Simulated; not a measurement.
# Cu on the Mg site in MgO: how the atoms around it move

Cu on the Mg site in MgO, a crystal with space group Fm3̄m: charge state +1, in a supercell of 54 atoms. The atoms were relaxed with r²SCAN.

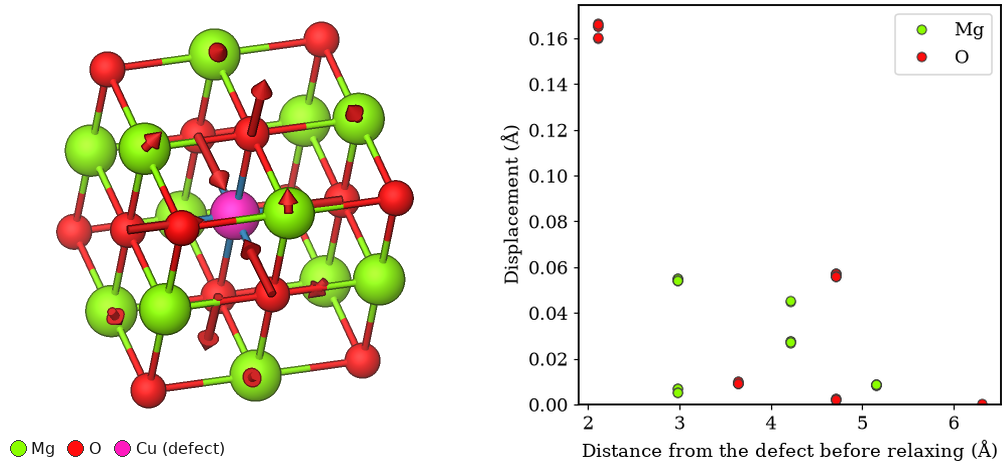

Left: the surroundings of the defect before relaxing, with arrows 9 times as long as the displacements. Right: how far each other atom moves.

The nearest neighbours of the Cu atom are six O. Some of them move toward it and others away: O from 2.10 Å to 1.94–2.26 Å. The largest displacement of another atom is 0.17 Å; beyond 4.5 Å, half the shortest distance between a defect and its periodic image, no atom moves by more than 0.06 Å.

Run time: 4.3 min on 4 threads of Arm Neoverse V2, shared host (relaxation of atoms, r2SCAN, Mg26CuO27, 54 atoms, charge +1, k-mesh 1×1×1, cutoff 500 eV).
